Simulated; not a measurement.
# Where V_Ga-Bi_N puts its levels in the gap of GaN (F-43m), part 2 of 2

Aim: at which Fermi levels does V_Ga-Bi_N in GaN (F-43m) change its charge? The model is a cell of 54 host atoms with 1 site emptied and Bi put on another atom's site.

Place-levels on r2SCAN runs: charge-transition levels and formation energies with image-charge correction and potential alignment at the atomic sites; PAW set soft_1.

So far: Set-up; The runs of each charge state.

## Step 3: Placing the levels, r2SCAN

A charged cell interacts with its images and the background, and its potential has another zero than the host's. place-levels removes the first by a point-charge model, screened by the static dielectric constant since the ions have relaxed around the charge, and the second by comparing potentials at atoms far from the defect.

The host is a run of the defect-free crystal in the same cutoffs, grids and k-points, so that basis and sampling errors cancel in part in the differences. The host is run in a cell of 2 atoms on a matching mesh. Its band edges are searched through the zone by a band path, so the gap is smaller than, or equal to, that on the mesh. Chemical potentials are energies per atom of Ga (alpha-Ga (Cmce)), N (N2 molecule) and Bi (A7 rhombohedral), run with the same functional and cutoff.

The input, levels.point.yaml:

```yaml
host:
  run: host.point.run
states: [qm3.point.run, qm3_M2.point.run, qm2_M1.point.run, qm1.point.run, qm1_M2.point.run, q0_M1.point.run, qp1.point.run, qp1_M2.point.run]
geometry_from:
  qm3.point.run: qm3.relax.run
  qm3_M2.point.run: qm3_M2.relax.run
  qm2_M1.point.run: qm2_M1.relax.run
  qm1.point.run: qm1.relax.run
  qm1_M2.point.run: qm1_M2.relax.run
  q0_M1.point.run: q0_M1.relax.run
  qp1.point.run: qp1.relax.run
  qp1_M2.point.run: qp1_M2.relax.run
  host.point.run: host.relax.run
chemical_potentials:
  Ga:
    energy: -3790.270342
    dataset: <sha256 of the dataset>
  "N":
    energy: -384.814403
    dataset: "<sha256 of the dataset>"
  Bi:
    energy: -12413.333252
    dataset: "<sha256 of the dataset>"
epsilon: 6.0
static_epsilon: 10.56
vertical:
  - { from: qm3.point.run, to: qm3.point_neutral.run }
  - { from: qm2_M1.point.run, to: qm2_M1.point_neutral.run }
  - { from: qm1.point.run, to: qm1.point_neutral.run }
  - { from: qm1_M2.point.run, to: qm1_M2.point_neutral.run }
  - { from: qp1.point.run, to: qp1.point_neutral.run }
  - { from: qp1_M2.point.run, to: qp1_M2.point_neutral.run }
```

Command:

```console
$ dft place-levels levels.point.yaml -- --threads 4 --pin off --max-ram 15073MiB
```

Log:

```text
[... repeated set-up lines and file paths are left out, and long positions are rounded to six places ...]
(+1/0) 2.107 eV above the valence edge, 0.061 eV under the conduction edge
(0/-1) 2.451 eV above the valence edge (+2.503 eV without the band-filling correction), in the conduction band; not on the lower envelope
(-1/-2) 2.532 eV above the valence edge (+2.958 eV without the band-filling correction), in the conduction band; not on the lower envelope
(-2/-3) 2.168 eV above the valence edge (+3.335 eV without the band-filling correction), 0.000 eV under the conduction edge; not on the lower envelope
(0/-3) 2.384 eV above the valence edge (+2.932 eV without the band-filling correction), in the conduction band: charges between them are lowest nowhere
formation energy of charge +1: +5.267 eV with the Fermi level at the valence edge
formation energy of charge 0: +7.374 eV with the Fermi level at the valence edge
formation energy of charge -1: +9.825 eV with the Fermi level at the valence edge
formation energy of charge -2: +12.357 eV with the Fermi level at the valence edge
formation energy of charge -3: +14.525 eV with the Fermi level at the valence edge
vertical -3 to 0: no energy, since no alignment is typed
  the change from vertical[0].from (qm3.point.run) to vertical[0].to (qm3.point_neutral.run): by its potential at epsilon 6 it stands at 0.403 0.527 0.738, with an rms radius of about 2.3 Å (1.2 1.5 1.2 Å across the planes of the cell's vectors); [...]
vertical -2 to 0: no energy, since no alignment is typed
  the change from vertical[1].from (qm2_M1.point.run) to vertical[1].to (qm2_M1.point_neutral.run): by its potential at epsilon 6 it stands at 0.400 0.509 0.733, with an rms radius of about 2.2 Å (1.2 1.4 1.1 Å across the planes of the cell's vectors); [...]
vertical -1 to 0: no energy, since no alignment is typed
  the change from vertical[2].from (qm1.point.run) to vertical[2].to (qm1.point_neutral.run): by its potential at epsilon 6 it stands at 0.393 0.479 0.727, with an rms radius of about 2.0 Å (1.2 1.0 1.2 Å across the planes of the cell's vectors); [...]
vertical -1 to 0: no energy, since no alignment is typed
  the change from vertical[3].from (qm1_M2.point.run) to vertical[3].to (qm1_M2.point_neutral.run): by its potential at epsilon 6 it stands at 0.400 0.484 0.732, with an rms radius of about 2.2 Å (1.3 1.1 1.3 Å across the planes of the cell's vectors); [...]
vertical +1 to 0: no energy, since no alignment is typed
  the change from vertical[4].from (qp1.point.run) to vertical[4].to (qp1.point_neutral.run): by its potential at epsilon 6 it stands at 0.398 0.451 0.731, with an rms radius of about 2.2 Å (1.4 1.1 1.4 Å across the planes of the cell's vectors); [...]
vertical +1 to 0: no energy, since no alignment is typed
  the change from vertical[5].from (qp1_M2.point.run) to vertical[5].to (qp1_M2.point_neutral.run): by its potential at epsilon 6 it stands at 0.420 0.452 0.748, with an rms radius of about 2.4 Å (1.2 1.8 1.0 Å across the planes of the cell's vectors); [...]
  edges by r2scan, gap 2.168 eV; the host is sampled to repeats of 19.08 Å
  the defect's cells are sampled to repeats of 19.08 Å, like sampling
  charge +1: -121004.5896 eV with its correction of +0.433 eV, at epsilon 10.56, aligned at sites: +0.2011 eV, mean over 16 atomic sites at or beyond 4.77 Å from the defect at [0.3750, 0.5417, 0.7083], with -0.000000 for the charge's moments and without [...]
  charge 0: +0.000 eV for its dipole among its images, +0.000 omitted
  charge -1: -120981.0806 eV with its correction of -0.015 eV, at epsilon 10.56, aligned at sites: +0.2468 eV, mean over 16 atomic sites at or beyond 4.77 Å from the defect at [0.3750, 0.5417, 0.7083], with +0.000000 for the charge's moments and without [...]
  charge -2: -120968.6726 eV with its correction of +0.434 eV, at epsilon 10.56, aligned at sites: +0.2462 eV, mean over 16 atomic sites at or beyond 4.77 Å from the defect at [0.3750, 0.5417, 0.7083], with +0.000000 for the charge's moments and without [...]
  charge -3: -120955.8878 eV with its correction of +1.298 eV, at epsilon 10.56, aligned at sites: +0.2624 eV, mean over 16 atomic sites at or beyond 4.77 Å from the defect at [0.3750, 0.5417, 0.7083], with +0.000000 for the charge's moments and without [...]
  charge +1: states[7] (qp1_M2.point.run) stands 0.596 eV higher, with a moment of 2.00 μB against 0.00
  charge -1: states[3] (qm1.point.run) stands 0.178 eV higher, with a moment of 0.00 μB against 2.00
  charge -3: states[1] (qm3_M2.point.run) stands 1.162 eV higher, with a moment of 2.00 μB against 0.00
  of states[6] (qp1.point.run): it parts from the run at its places by a charge that spreads by about 1.4 Å along one vector (1.3 Å or more is wide), by its potential at epsilon 6, taken for that of held ions (one typed too small widens it), where the cell [...]
  of states[5] (q0_M1.point.run): its displacements don't fall off away from the defect: farther atoms stand 0.013 Å off the host's places. [...]
  of states[4] (qm1_M2.point.run): a band-filling correction moves a carrier to the host's band edge, which changes its energy by -0.052 eV; stability_check_not_made
  of states[2] (qm2_M1.point.run): it parts from the run at its places by a charge that spreads by about 1.4 Å along one vector (1.3 Å or more is wide), by its potential at epsilon 6, taken for that of held ions (one typed too small widens it), where the cell [...]
  of states[0] (qm3.point.run): it parts from the run at its places by a charge that spreads by about 1.5 Å along one vector (1.3 Å or more is wide), by its potential at epsilon 6, taken for that of held ions (one typed too small widens it), where the cell [...]
  of states[7] (qp1_M2.point.run): it parts from the run at its places by a charge that spreads by about 1.8 Å along one vector (1.3 Å or more is wide), by its potential at epsilon 6, taken for that of held ions (one typed too small widens it), where the cell [...]
  of states[3] (qm1.point.run): its displacements don't fall off away from the defect: farther atoms stand 0.031 Å off the host's places. [...]
  of states[1] (qm3_M2.point.run): how wide its charge is, is not read beside other atoms or cores, and a band state would take no correction. [...]
  of vertical[0].from (qm3.point.run): its displacements don't fall off away from the defect: farther atoms stand 0.014 Å off the host's places. [...]
  of vertical[0].to (qm3.point_neutral.run): its displacements don't fall off away from the defect: farther atoms stand 0.014 Å off the host's places. [...]
  of vertical[1].from (qm2_M1.point.run): its displacements don't fall off away from the defect: farther atoms stand 0.025 Å off the host's places. [...]
  of vertical[1].to (qm2_M1.point_neutral.run): its displacements don't fall off away from the defect: farther atoms stand 0.025 Å off the host's places. [...]
  of vertical[2].from (qm1.point.run): its displacements don't fall off away from the defect: farther atoms stand 0.031 Å off the host's places. [...]
  of vertical[2].to (qm1.point_neutral.run): its displacements don't fall off away from the defect: farther atoms stand 0.031 Å off the host's places. [...]
  of vertical[3].from (qm1_M2.point.run): stability_check_not_made
  of vertical[3].to (qm1_M2.point_neutral.run): stability_check_not_made
  of vertical[4].from (qp1.point.run): its displacements don't fall off away from the defect: farther atoms stand 0.02 Å off the host's places. [...]
  of vertical[4].to (qp1.point_neutral.run): its displacements don't fall off away from the defect: farther atoms stand 0.02 Å off the host's places. [...]
  of vertical[5].from (qp1_M2.point.run): its moments are held at its close (magnetization.spin_locking), by a field of 0.013 eV a Bohr magneton, and its energy and levels are of the state that this holds: a run that lets them go can end lower; [...]
  of vertical[5].to (qp1_M2.point_neutral.run): stability_check_not_made
```

The job ended after 0.75 s (4 threads of Arm Neoverse V2, shared host).

Levels between the charges placed, in eV above the valence top:

```csv
,gap (eV),(+1/0),(0/−1),(−1/−2),(−2/−3)
r2SCAN,2.17,2.11,2.45,2.53,2.17
```

Corrections by state:

```csv
charge,moment (μB),image terms and alignment (eV),band filling (eV),ε used,"over the lowest of its charge, as the program ranks them, band filling apart (eV)"
+1,0.0,0.433,-,10.56,0.000
0,1.0,0.000,-,-,0.000
−1,2.0,-0.015,-0.052,10.56,0.000
−2,1.0,0.434,-0.479,10.56,0.000
−3,0.0,1.298,-1.646,10.56,0.000
+1,2.0,0.444,-,10.56,0.596
−1,0.0,-0.007,-,10.56,0.178
−3,2.0,1.047,-,10.56,1.162
```

The charged structures listed were also run neutral, and place-levels reads from each pair, by the potential or the spins, how wide the charge is by which they differ; that can be the carrier of either run.

```csv
charge,rms radius (Å),spread where it is widest against the cell (Å),wide from (Å),reading
+1,2.2,1.37,1.35,wide
−1,2.2,1.31,1.35,narrow
−2,2.2,1.40,1.35,wide
−3,2.3,1.54,1.35,wide
```

The neutral runs of these pairs need not share the spin of the lowest neutral state, and very wide values only mean spread over the cell.

From the program's caveats on the states, each cut to its opening words:

- charge +1, −2 (1 μB): it parts from the run at its places by a charge that spreads by about 1.4 Å along one vector (1.3 Å or more is wide), by its potential at epsilon 6, taken for [...]
- charge +1: the far atoms show a dipole or second moment of the defect's charge, for which the correction takes or leaves out 0.118 eV: further moments aren't read, and [...]
- charge +1: its displacements don't fall off away from the defect: farther atoms stand 0.02 Å off the host's places
- charge 0 (1 μB): its displacements don't fall off away from the defect: farther atoms stand 0.013 Å off the host's places
- charge 0 (1 μB), −1 (2 μB), −2 (1 μB), +1 (2 μB), −3 (2 μB): flagged: stability check not made
- charge −1 (2 μB): a band-filling correction moves a carrier to the host's band edge, which changes its energy by -0.052 eV
- charge −2 (1 μB): a band-filling correction moves a carrier to the host's band edge, which changes its energy by -0.479 eV
- charge −2 (1 μB): its alignment with the host at atomic sites is doubtful: the mean over the far sites moves by +0.0545 eV from their farther parts to their nearer, more than [...]
- charge −2 (1 μB): its displacements don't fall off away from the defect: farther atoms stand 0.025 Å off the host's places
- charge −2 (1 μB), −1, −3 (2 μB): filled levels lie above empty ones at the fixed electron count
- charge −3: it parts from the run at its places by a charge that spreads by about 1.5 Å along one vector (1.3 Å or more is wide), by its potential at epsilon 6, taken for [...]
- charge −3: a band-filling correction moves a carrier to the host's band edge, which changes its energy by -1.646 eV
- charge −3: its alignment with the host at atomic sites is doubtful: the mean over the far sites moves by +0.0793 eV from their farther parts to their nearer, more than [...]
- charge −3: its displacements don't fall off away from the defect: farther atoms stand 0.014 Å off the host's places

Chemical potentials of the elements' reference phases, run alike. Formation energies (elemental references), with the Fermi level at the valence top and at the conduction bottom (gap 2.17 eV):

```csv
charge,at valence top (eV),at conduction bottom (eV),correction included (eV)
+1,5.27,7.44,0.43
0,7.37,7.37,0.00
−1,9.82,7.66,-0.07
−2,12.36,8.02,-0.04
−3,14.52,8.02,-0.35
```

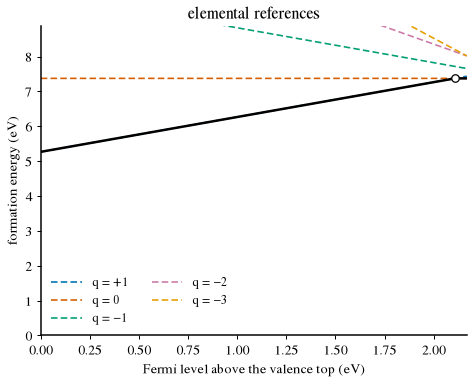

Formation energy against Fermi level; the thick line follows the lowest charge state and circles mark the transition levels.

Charge transition levels, in eV, zero at the valence-band top of the host:

```csv
,conduction bottom,valence top
V_Ga-Bi_N,2.17,0.00
```

```csv
,level,energy (eV)
V_Ga-Bi_N,(+1/0),2.11
V_Ga-Bi_N,(0/−3),2.38
```

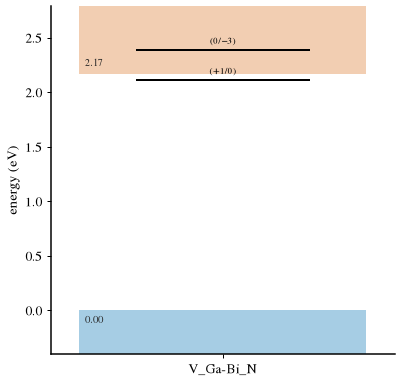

Charge transition levels. Shaded: valence and conduction bands.

## Step 4: Summary of results

```json
{
 "gap of the host": "2.17 eV (r2SCAN)",
 "level (plus 1/0)": "2.11 eV above the valence top",
 "level (0/minus 1)": "2.45 eV above the valence top, past the conduction bottom, not a change between lowest states (2.50 eV above the valence top without the band-filling term)",
 "level (minus 1/minus 2)": "2.53 eV above the valence top, past the conduction bottom, not a change between lowest states (2.96 eV above the valence top without the band-filling term)",
 "level (minus 2/minus 3)": "2.17 eV above the valence top, at the conduction bottom, not a change between lowest states (3.34 eV above the valence top without the band-filling term)",
 "lowest of the charges placed, just above the valence top (0.02 eV)": "+1",
 "lowest of the charges placed, just below the conduction bottom (0.02 eV)": "0",
 "lowest formation energy at mid-gap of the charges run, elemental references": "6.35 eV"
}
```

In words: Of the charges placed (−3, −2, −1, 0 and +1), the lowest changes at 2.11 eV (+1/0) above the valence top, in a gap of 2.17 eV. (+1/0) lies nearer to a band edge than the share of the finite-size correction in it (0.43 eV), and that correction holds for a localised charge alone. (+1/0) lies 0.06 eV from a band edge, less than the doubt on such levels. Charges above +1 were not placed, so these runs say nothing of levels that involve them. States placed: +1 at 0 μB and 2 μB; 0 at 1 μB; −1 at 2 μB and 0 μB; −2 at 1 μB; −3 at 0 μB and 2 μB. Other spin states or structures, where not listed, weren't placed. The program finds carriers beyond a band edge of the host and adds a band-filling term at charge −3 (-1.65 eV), −2 (-0.48 eV) and −1 (-0.05 eV); steps to such a charge show no bound level, and a defect level inside a band would be read the same way. Bi is taken at its element; compounds, which aren't counted here, bound the chemical potentials and would shift these formation energies. The program doubts the alignment of potentials for at least one state, a sign that the cell is small. Limits: r2SCAN makes the gap too small and tends to spread out bound carriers; where a gas molecule sets a chemical potential or the host's formation energy, its binding is uncorrected; spin–orbit coupling, which can matter with heavy atoms, is left out.

[Logs are printed without paths, hosts, clocks, repeated set-up lines and the standing remarks that a program may print on its own settings, such as how far it seeks lower states.]

[Hosts, paths, dates, database ids (printed as entryN), source tags and the programs' standing remarks are cut or masked in the printed files.]

[Where a table of states has a column of steps, it counts the stored structures, which are thinned; the runs took as many ionic steps or more.]

[A defect's name tells the site on which it was built; relaxed atoms can leave that site.]

[For some hosts the program warned that the k-mesh of the response run may be too coarse for force constants and the static dielectric constant; such warnings are not shown here.]
